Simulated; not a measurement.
# The CdS/CdSe superlattice along [001]: levels across the interface, part 3 of 3

Aim: core levels and layer-resolved states across the CdS/CdSe superlattice along [001]. Spin–orbit coupling is left out of the bands throughout.

DFT, LDA, plane-wave PAW, default files, scalar-relativistic.

So far, gap on the k-mesh (eV): step 3 (layer-resolved bands, DOS and potential) 0.539.

## (4) An end member: CdS

System of this step: CdS. The structure is tetragonal, space group I-4m2 (No. 119). Conventional cell: a = 4.125 Å, b = 4.125 Å, c = 5.633 Å, α = 90.00°, β = 90.00°, γ = 90.00°. Nearest to Cd lie 4 S at 2.50 Å. Nearest to S lie 4 Cd at 2.50 Å. Farther neighbours and most contacts between anions are not listed.

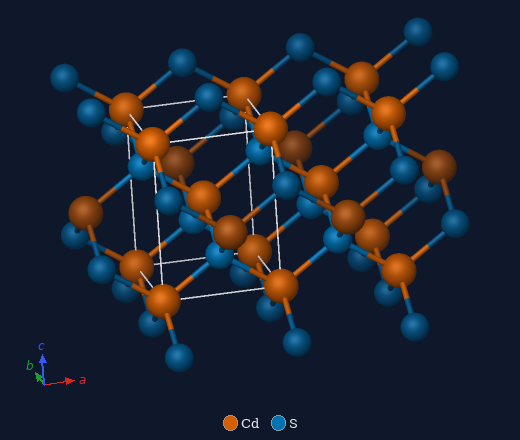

The cell of this step (cadmium orange, sulfur blue). 2×1×1 cells are drawn. Some periodic images of atoms are drawn too.

The pure end member fixes one end of the scale.

Input file input.yaml:

```yaml
crystal:
  lattice:
    - [4.1245538547, 0.0, 0.0]
    - [0.0, 4.1245538547, 0.0]
    - [0.0, 0.0, 5.6328989752]
  atoms:
    - { symbol: Cd, position: [0.0, 0.0, 0.0] }
    - { symbol: S, position: [0.5, 0.0, 0.25] }
    - { symbol: Cd, position: [0.5, 0.5, 0.5] }
    - { symbol: S, position: [0.0, 0.5, 0.75] }
kpoints:
  mp_grid: { grid: [8, 8, 6] }
scf:
  occupations: { method: fermi_dirac, width: 0.02 }
  n_extra_bands: 8
hamiltonian:
  xc: lda
  pseudopotentials: { kind: paw }
output:
  forces: true
  stress: true
  write_potential: true
  volumetric_format: []
  dos:
    projected: true
    de: 0.05
    e_range: [-30, 12]
    nscf_kmesh: { grid: [12, 12, 8] }
```

On the command line:

```sh
$ dft run input.yaml --threads 3 --pin off --max-ram 8192MiB --backend cpu --events-out ev --progress --plain --runs-dir out
```

Numbers of over 12 decimals in the logs are rounded to 6 here.

The program printed:

```text
[...]
Crystal: 4 atoms, lattice volume = 95.827 Å³
Basis set: ecut = 420 eV, 1891 PW (Γ)
Bands: 34, of which v1, the nominal top of the filled ones, is band 26 counted from 1 (25 counted from 0)
Symmetry: 16 space group operations
[...]
k-points: 60 of 384 (time reversal used)
[...]
SCF iter   1: F=—  HF=-17977.306105 eV  |F-HF|=—  |Δ(HF+E_count)|=         —  Δρ=8.42e-3  dr2=6.50e-2  ethr=1.77e-3  ⟨swp⟩=6.3  Hψ=8568  notcnv=0
[...]
SCF iter   7: F=-17977.284855 eV  HF=-17977.284855 eV  |F-HF|=1.46e-9  |Δ(HF+E_count)|=   9.79e-8  Δρ=2.31e-6  dr2=4.56e-9  ethr=1.92e-10  ⟨swp⟩=11.7  Hψ=12617  notcnv=0
SCF 1 converged in 7 iterations: F = -17977.284855 eV  dr2 = 4.56e-9
[...]
SCF converged after 7 iterations
Free energy (F): -17977.284855 eV
[...]
Internal energy: -17977.284855 eV  (E = F + TS)
E sigma→0 (E₀):  -17977.284855 eV
Fermi energy:    7.635098 eV
[...]
--- Stress (GPa, compression-positive) ---
       -0.576156       0.000000      -0.000000
        0.000000      -0.576156      -0.000000
        0.000000      -0.000000       0.095434
  P = ⅓ Tr σ = -0.3523 GPa (-3.523 kbar)
--- Band table (eV; the first three rows and the last of 60) ---
  k-point 0: bands = [... 22 lower, 4.9941, 7.0971, 7.0971, 7.2012, 8.0687, 10.3053, 11.1150, 13.4633, ... 4 higher]
  k-point 1: bands = [... 22 lower, 5.1175, 6.5304, 6.9258, 6.9258, 8.8076, 10.4203, 11.1775, 13.0887, ... 4 higher]
  k-point 2: bands = [... 22 lower, 5.4616, 5.6338, 6.4915, 6.4915, 9.8384, 10.7116, 11.2837, 12.3121, ... 4 higher]
  k-point 59: bands = [... 22 lower, 4.6236, 4.6236, 4.7938, 4.7938, 12.4644, 12.4644, 12.6238, 12.6238, ... 4 higher]
```

The job ended after 17 s (3 threads of Intel Xeon at 2.80GHz (Skylake/Cascade Lake), shared host; peak memory 0.52 GiB).

This step gave:

| Quantity | Value |
| --- | --- |
| free energy | -17977.2849 eV |
| Fermi energy | 7.635 eV |
| symmetry operations | 16 |
| pressure | -0.3523 GPa |
| gap on the k-mesh | 0.8675 eV |
| share of occupied states in no projected shell | 0.0115 of the occupied states in the window |

The DOS has structure finer than the step of the table below, so its rows give means over 1 eV, whole bins alone (the curve runs from -14.1 to 6.76 eV). Peaks (eV: height): total -12.1: 14.0, -7.7: 38.6, -7.4: 43.3, -4.2: 6.62; Cd 4d -7.7: 35.7, -7.4: 42.9; S 3p -7.7: 2.64, -4.2: 4.14, -1.6: 3.91, 4.2: 0.524; S 3s -12.1: 11.6; Cd 5s -12.1: 0.938, -4.2: 2.03, 4.1: 0.986.

* holds the states left over by the projection beside any projected weight of its own. Table of DOS by E, zero at the valence-band maximum; means over each step; values in states/eV/cell:

| E (eV) | total | Cd 4d | S 3p | S 3s | Cd 5s | Cd 5p* |
| --- | --- | --- | --- | --- | --- | --- |
| -13 | 0.164 | 0.00302 | 2.1e-4 | 0.116 | 0.0445 | 5.2e-5 |
| -12 | 3.84 | 0.337 | 0.00431 | 3.16 | 0.317 | 0.00321 |
| -11 | 0 | 0 | 0 | 0 | 0 | 0 |
| -10 | 0 | 0 | 0 | 0 | 0 | 0 |
| -9 | 0 | 0 | 0 | 0 | 0 | 0 |
| -8 | 11.2 | 10.5 | 0.663 | 0.00965 | 0.0502 | 0.0153 |
| -7 | 8.80 | 8.37 | 0.0989 | 0.230 | 0.0787 | 0.0168 |
| -6 | 0 | 0 | 0 | 0 | 0 | 0 |
| -5 | 0.225 | 0.00401 | 0.159 | 0.00465 | 0.0541 | 0.00366 |
| -4 | 2.75 | 0.145 | 1.72 | 0.0943 | 0.756 | 0.0373 |
| -3 | 1.40 | 0.106 | 1.04 | 0.0623 | 0.135 | 0.0542 |
| -2 | 3.83 | 0.235 | 3.29 | 0.0415 | 0.0895 | 0.175 |
| -1 | 3.40 | 0.243 | 2.99 | 0.0155 | 0.0302 | 0.125 |
| 0 | 0.396 | 0.0336 | 0.352 | 6.9e-4 | 0.00123 | 0.00829 |
| 1 | 0.0121 | 1.0e-4 | 0.00220 | 0.00291 | 0.00672 | 1.5e-4 |
| 2 | 0.160 | 0.00108 | 0.0397 | 0.0287 | 0.0840 | 0.00618 |
| 3 | 1.07 | 0.00285 | 0.226 | 0.0995 | 0.508 | 0.232 |
| 4 | 2.61 | 0.00782 | 0.471 | 0.0867 | 0.896 | 1.15 |
| 5 | 2.34 | 0.00667 | 0.389 | 0.0134 | 0.519 | 1.42 |
| 6 | 2.07 | 0.00492 | 0.118 | 0.00421 | 0.0924 | 1.85 |

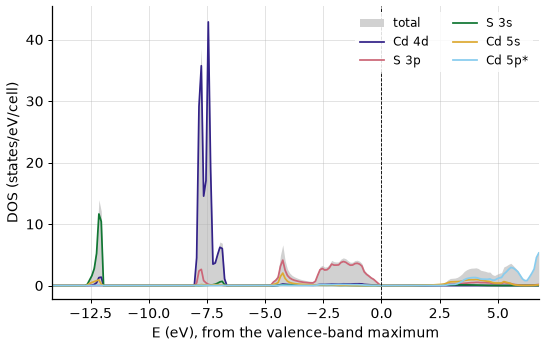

DOS against E.

Maxima picked by a test of local sharpness, so broad peaks and shoulders can be missing; peaks within 0.45 eV of a curve's cut are left out. Valence peaks, by row:

| photon energy (eV) | binding energy (eV) | height (% of the maximum within 13 eV) | main shell | its share (%) |
| --- | --- | --- | --- | --- |
| 21.2 | 7.566 | 100 | Cd 4d | 96.66 |
| 21.2 | 4.216 | 11.43 | S 3p | 85.53 |
| 21.2 | 1.566 | 19.83 | S 3p | 90.3 |
| 60 | 7.566 | 100 | Cd 4d | 99.61 |
| 1487 | 12.17 | 8.903 | S 3s | 70.82 |
| 1487 | 7.566 | 100 | Cd 4d | 99.33 |
| 5415 | 12.17 | 18.35 | S 3s | 81.2 |
| 5415 | 7.566 | 100 | Cd 4d | 98.89 |
| 5415 | 4.216 | 6.133 | Cd 5s | 49.98 |
| 9252 | 12.17 | 28.7 | S 3s | 83.33 |
| 9252 | 7.566 | 100 | Cd 4d | 98.21 |
| 9252 | 4.216 | 10.18 | Cd 5s | 67.09 |

From the valence-band maximum. Table of planar mean, electrostatic potential by z:

| z (Å) | planar mean, electrostatic potential (eV) |
| --- | --- |
| 0.00 | -1.81 |
| 0.28 | -1.44 |
| 0.70 | -1.02 |
| 0.99 | -1.57 |
| 1.27 | -1.87 |
| 1.55 | -1.87 |
| 1.97 | -1.30 |
| 2.25 | -0.948 |
| 2.53 | -1.44 |
| 2.96 | -1.70 |
| 3.24 | -1.14 |
| 3.52 | -1.02 |
| 3.94 | -1.76 |
| 4.22 | -1.90 |
| 4.51 | -1.76 |
| 4.79 | -1.30 |
| 5.21 | -1.14 |
| 5.49 | -1.70 |

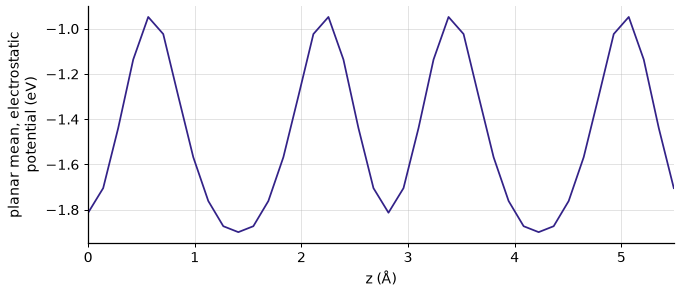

Planar mean, electrostatic potential, plotted against z.

The spectra weight each projected shell by its atomic cross section (Dirac–Hartree–Slater) and angular factor, for unpolarised light with the analyser at 45° from the beam. Broadening, on top of any smearing of the DOS itself: a Gaussian of 0.35 eV and a Lorentzian of 0.2 eV plus 0.03 times the binding energy (full widths), Fermi edge at 300 K. Curves are cut 10 eV under the photon energy, above any shell that the free atom's threshold puts out of reach, or at the lower edge of the window: 11.1 eV at 21.2 eV, 14.2 eV at 60 eV, 14.2 eV at 1486.7 eV, 14.2 eV at 5414.7 eV and 14.2 eV at 9251.7 eV. Dipole terms alone, which is rough above 3 keV; no background, satellites or final-state effects.

Share of each shell in the spectrum's area (%), by photon energy:

| shell | 21.2 eV | 60 eV | 1486.7 eV | 5414.7 eV | 9251.7 eV |
| --- | --- | --- | --- | --- | --- |
| Cd 5s | 0.0 | 0.1 | 0.9 | 3.7 | 7.4 |
| Cd 4d | 69.0 | 94.4 | 88.7 | 80.4 | 71.6 |
| S 3s | 0.0 | 1.4 | 5.7 | 12.2 | 17.6 |
| S 3p | 30.8 | 4.1 | 4.7 | 3.4 | 3.1 |

Cross sections used, in Mb an electron:

| shell | 21.2 eV | 60 eV | 1486.7 eV | 5414.7 eV | 9251.7 eV |
| --- | --- | --- | --- | --- | --- |
| Cd 5s | 0.0084 | 0.029 | 3.6e-4 | 3.2e-5 | 1.0e-5 |
| Cd 4d | 0.96 | 2.1 | 0.0026 | 4.5e-5 | 6.4e-6 |
| S 3s | - | 0.19 | 9.8e-4 | 4.3e-5 | 1.0e-5 |
| S 3p | 1.1 | 0.18 | 2.5e-4 | 3.5e-6 | 5.0e-7 |

## (5) An end member: CdSe

System of this step: CdSe. Symmetry: I-4m2, No. 119, tetragonal system. Conventional cell: a = 4.125 Å, b = 4.125 Å, c = 6.261 Å, α = 90.00°, β = 90.00°, γ = 90.00°. Nearest to Cd lie 4 Se at 2.59 Å. Se has 4 Cd at 2.59 Å nearest. Farther neighbours and most contacts between anions are not listed.

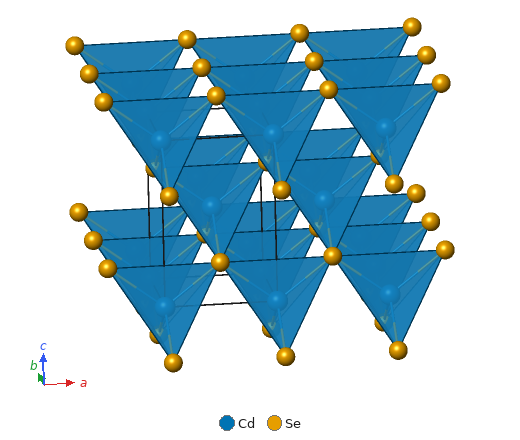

The cell of this step (cadmium blue, selenium orange). 2×2×1 cells are drawn. Some periodic images of atoms are drawn too.

The pure end member fixes one end of the scale.

input.yaml, the sections that differ from step 4:

```yaml
crystal:
  lattice:
    - [4.1245538547, 0.0, 0.0]
    - [0.0, 4.1245538547, 0.0]
    - [0.0, 0.0, 6.2609457482]
  atoms:
    - { symbol: Cd, position: [0.0, 0.0, 0.0] }
    - { symbol: Se, position: [0.5, 0.0, 0.25] }
    - { symbol: Cd, position: [0.5, 0.5, 0.5] }
    - { symbol: Se, position: [0.0, 0.5, 0.75] }
# kpoints, scf, hamiltonian, output: as in step 4
```

The program printed:

```text
[...]
Crystal: 4 atoms, lattice volume = 106.511 Å³
Basis set: ecut = 420 eV, 2077 PW (Γ)
Bands: 44, of which v1, the nominal top of the filled ones, is band 36 counted from 1 (35 counted from 0)
Symmetry: 16 space group operations
[...]
k-points: 60 of 384 (time reversal used)
[...]
SCF iter   1: F=—  HF=-27004.459626 eV  |F-HF|=—  |Δ(HF+E_count)|=         —  Δρ=7.21e-3  dr2=4.14e-2  ethr=1.77e-3  ⟨swp⟩=6.4  Hψ=9775  notcnv=0
[...]
SCF iter   7: F=-27004.446643 eV  HF=-27004.446643 eV  |F-HF|=1.47e-8  |Δ(HF+E_count)|=   2.93e-7  Δρ=3.72e-6  dr2=1.71e-8  ethr=1.39e-10  ⟨swp⟩=12.2  Hψ=17418  notcnv=0
SCF 1 converged in 7 iterations: F = -27004.446643 eV  dr2 = 1.71e-8
  Residual-converged pass: ⟨swp⟩=1.0  Hψ=2880  notcnv=0  max |occ|·‖R‖ = 7.0e-9 eV (tolerance 1.0e-8 eV)  dr2=1.71e-8  dr2_onsite=6.59e-10  max |Δocc| = 1.2e-13
[...]
SCF converged after 7 iterations
Free energy (F): -27004.446643 eV
[...]
Internal energy: -27004.446643 eV  (E = F + TS)
E sigma→0 (E₀):  -27004.446643 eV
Entropy (-TS):   -0.000001 eV (-0.000 meV/atom)
Fermi energy:    8.234925 eV
[...]
--- Stress (GPa, compression-positive) ---
        1.419291       0.000000      -0.000000
        0.000000       1.419291       0.000000
        0.000000       0.000000      -0.058460
  P = ⅓ Tr σ = 0.9267 GPa (9.267 kbar)
--- Band table (eV; the first three rows and the last of 60) ---
  k-point 0: bands = [... 32 lower, 6.1209, 7.7825, 8.0551, 8.0551, 8.3955, 11.0102, 12.0401, 13.8076, ... 4 higher]
  k-point 1: bands = [... 32 lower, 6.2264, 6.9728, 7.8837, 7.8837, 9.2361, 11.0870, 12.0688, 13.4878, ... 4 higher]
  k-point 2: bands = [... 32 lower, 6.5251, 6.5251, 7.4636, 7.4636, 10.2798, 11.2491, 12.1133, 12.8483, ... 4 higher]
  k-point 59: bands = [... 32 lower, 5.4563, 5.4563, 5.5146, 5.5146, 12.8188, 12.8188, 12.8189, 12.8189, ... 4 higher]
```

Wall time 30 s (3 threads); peak memory 0.63 GiB.

Numbers from this step:

* free energy: -27004.4466 eV
* Fermi energy: 8.235 eV
* pressure: 0.9267 GPa
* gap on the k-mesh: 0.3405 eV
* share of occupied states in no projected shell: 0.0112 of the occupied states in the window

The DOS has structure finer than the step of the table below, so its rows give means over 2 eV, whole bins alone (the curve runs from -14.5 to 6.56 eV). Peaks (eV: height): total -12.5: 17.1, -8.0: 47.9, -7.7: 49.6, -4.3: 6.14; Cd 4d -8.0: 45.1, -7.7: 49.3; Se 4p -8.0: 2.61, -4.3: 3.75, -1.3: 3.70, 3.6: 0.612; Se 4s -12.5: 15.1; Cd 5s -12.6: 0.906, -4.3: 2.01, 3.4: 1.11.

* holds the states left over by the projection beside any projected weight of its own. The DOS by E, zero at the valence-band maximum; means over each step; values in states/eV/cell:

| E (eV) | total | Cd 4d | Se 4p | Se 4s | Cd 5s | Cd 5p* |
| --- | --- | --- | --- | --- | --- | --- |
| -12 | 1.96 | 0.135 | 0.00275 | 1.67 | 0.146 | 0.00136 |
| -10 | 0 | 0 | 0 | 0 | 0 | 0 |
| -8 | 10.0 | 9.54 | 0.303 | 0.0994 | 0.0458 | 0.0109 |
| -6 | 0 | 0 | 0 | 0 | 0 | 0 |
| -4 | 1.78 | 0.0774 | 1.10 | 0.0646 | 0.514 | 0.0248 |
| -2 | 3.40 | 0.172 | 2.96 | 0.0311 | 0.0870 | 0.150 |
| 0 | 0.818 | 0.0513 | 0.730 | 0.00255 | 0.00681 | 0.0268 |
| 2 | 0.556 | 0.00230 | 0.138 | 0.0463 | 0.268 | 0.101 |
| 4 | 2.23 | 0.00649 | 0.425 | 0.0420 | 0.660 | 1.10 |

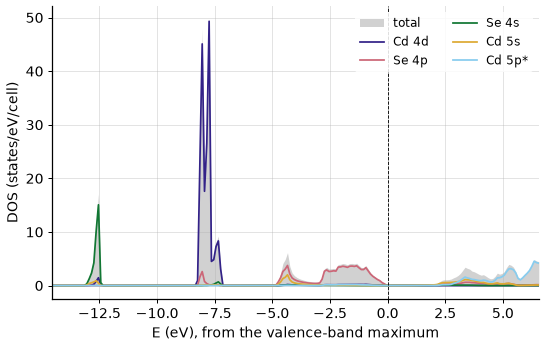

DOS against E.

From the valence-band maximum. Table of planar mean, electrostatic potential by z:

| z (Å) | planar mean, electrostatic potential (eV) |
| --- | --- |
| 0.0 | -2.16 |
| 0.5 | -1.15 |
| 1.0 | -0.751 |
| 1.5 | -0.432 |
| 2.0 | -0.630 |
| 2.5 | -0.924 |
| 3.0 | -2.04 |
| 3.5 | -1.49 |
| 4.0 | -0.856 |
| 4.5 | -0.478 |
| 5.0 | -0.537 |
| 5.5 | -0.889 |
| 6.0 | -1.78 |

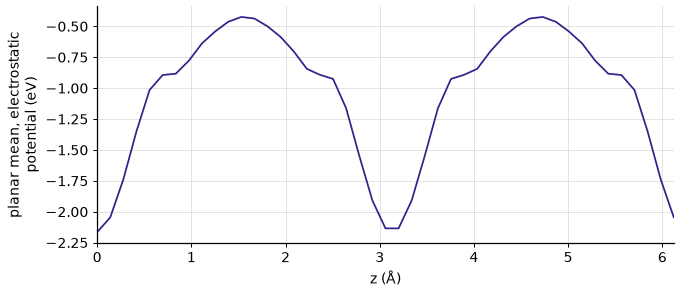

Planar mean, electrostatic potential, plotted against z.

Recipe: projected DOS times atomic cross section and asymmetry factor (unpolarised light, 54.7° from the beam), occupied states only, Fermi edge at 77 K, a Lorentzian width of 0.1 eV growing by 0.05 eV per eV of binding energy, and a resolution of 0.45 eV. Curves are cut 10 eV under the photon energy, above any shell that the free atom's threshold puts out of reach, or at the lower edge of the window: 11.2 eV at 21.2 eV, 14.6 eV at 100 eV, 14.6 eV at 1486.7 eV and 14.6 eV at 5414.7 eV. Matrix elements of the solid and inelastic losses aren't modelled, nor non-dipole terms, which matter above 3 keV.

Share of each shell in the spectrum's area (%), by photon energy:

| shell | 21.2 eV | 100 eV | 1486.7 eV | 5414.7 eV |
| --- | --- | --- | --- | --- |
| Cd 5s | 0.0 | 1.4 | 0.9 | 3.4 |
| Cd 4d | 47.5 | 75.7 | 81.3 | 59.6 |
| Se 4s | 0.0 | 10.8 | 6.5 | 20.2 |
| Se 4p | 52.3 | 12.1 | 11.2 | 16.6 |

Cross sections used, in Mb an electron:

| shell | 21.2 eV | 100 eV | 1486.7 eV | 5414.7 eV |
| --- | --- | --- | --- | --- |
| Cd 5s | 0.0084 | 0.020 | 3.6e-4 | 3.2e-5 |
| Cd 4d | 0.96 | 0.086 | 0.0026 | 4.5e-5 |
| Se 4s | - | 0.065 | 0.0011 | 8.1e-5 |
| Se 4p | 2.0 | 0.027 | 6.9e-4 | 2.4e-5 |

## (6) What came out

- valence top of CdSe above that of CdS: +0.37 eV (mean potential over one period in the middle of each side, tied to the strained bulks)
- gaps of the strained bulks: CdS 0.87 eV, CdSe 0.34 eV

**Reading.** The valence top of CdSe above that of CdS comes to +0.37 eV. Step by step: the mean potential in the middle of the CdS side and of the CdSe side, each less its bulk's mean potential counted from that bulk's valence top, puts the two valence tops at -0.25 and +0.12 eV on the superlattice's scale. A full set of core levels wasn't obtained in this session. At 21.2 eV the valence spectrum has its highest listed peaks within 10.8 eV at 1.7 eV (Se 4p), 4.3 eV (Se 4p) and 7.8 eV (Cd 4d). At 1486.7 eV the valence spectrum has its highest listed peak within 13 eV at 7.8 eV (Cd 4d). The shell named is the one with most of the intensity, cross sections included, not always the one with most states there. In the main run, from 1486.7 eV towards hard X-rays the Se 4s share grows by 13 points, as its cross section falls more slowly with photon energy than those of the shells it gains on. Semilocal functionals put filled localised shells such as Cd 4d too near the top of the filled states. Spin–orbit coupling is left out, which matters for the heavy atoms here. The offset carries the semilocal error of both valence tops and lacks spin–orbit coupling, and each side is only a few planes thick. Semilocal gaps are too small as a rule.

[Logs are printed without paths, hosts, clocks, repeated set-up lines and the standing remarks that a program may print on its own settings, such as how far it seeks lower states.]

[Hosts, paths, dates, database ids (printed as entryN), source tags and the programs' standing remarks are cut or masked in the printed files.]

[Maps of the electrostatic potential energy from the program leave out the sawtooth potential of an applied field or a dipole correction, so their vacuum need not be flat; work functions include it.]
